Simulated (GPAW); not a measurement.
# NbC: how losses change with momentum transfer

Niobocarbide (NbC), cubic, space group Fm3̄m (No. 225); a = 4.469 Å. GPAW computed the loss function with PBE in the random-phase approximation, with local fields, on 17 × 17 × 17 k-points and with Lorentzian lines of 0.30 eV full width. Each curve belongs to one momentum that the fast electron hands over, and is widened by a Gaussian of 0.8 eV, much as a spectrometer would do.

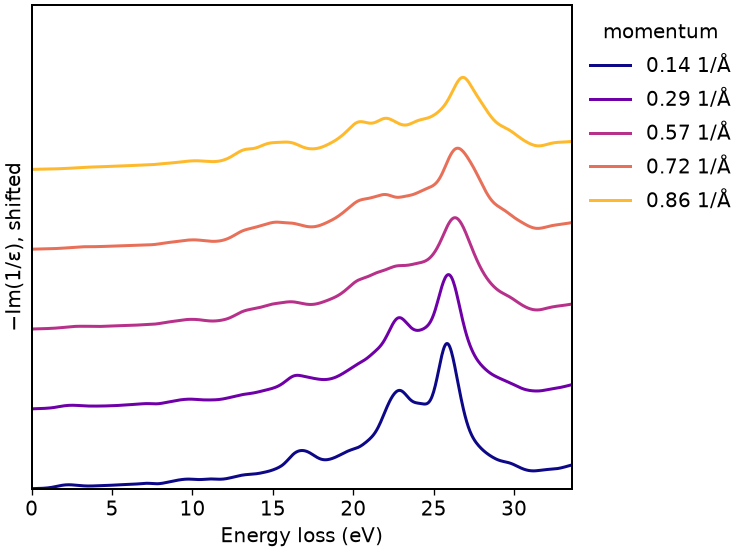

| momentum (1/Å) | highest point (eV) | its height |
| --- | --- | --- |
| 0.14 | 25.9 | 3.05 |
| 0.29 | 25.9 | 2.82 |
| 0.57 | 26.3 | 2.33 |
| 0.72 | 26.5 | 2.12 |
| 0.86 | 26.8 | 1.93 |

The highest point moves up with momentum, from 25.9 to 26.8 eV. Its height falls with each step. The momentum points along a body diagonal of the cube.

The run also holds a curve at 1.00 1/Å, not shown here.

Wall times in the study that this comes from, which may hold more runs than are used here (GPAW, PBE, NbC, 2 atoms, cutoff 500 eV), all on 1 thread of Arm Neoverse V1, shared host:

| run | k-mesh | local-field cutoff | wall time |
| --- | --- | --- | --- |
| SCF | 9×9×9 | – | 11 s |
| states at fixed density | 17×17×17 | – | 74 s |
| loss spectrum | 17×17×17 | 50 eV | 3.9 min |

Each time is that of one step. Some steps read the files of earlier runs, which need not all be listed here.
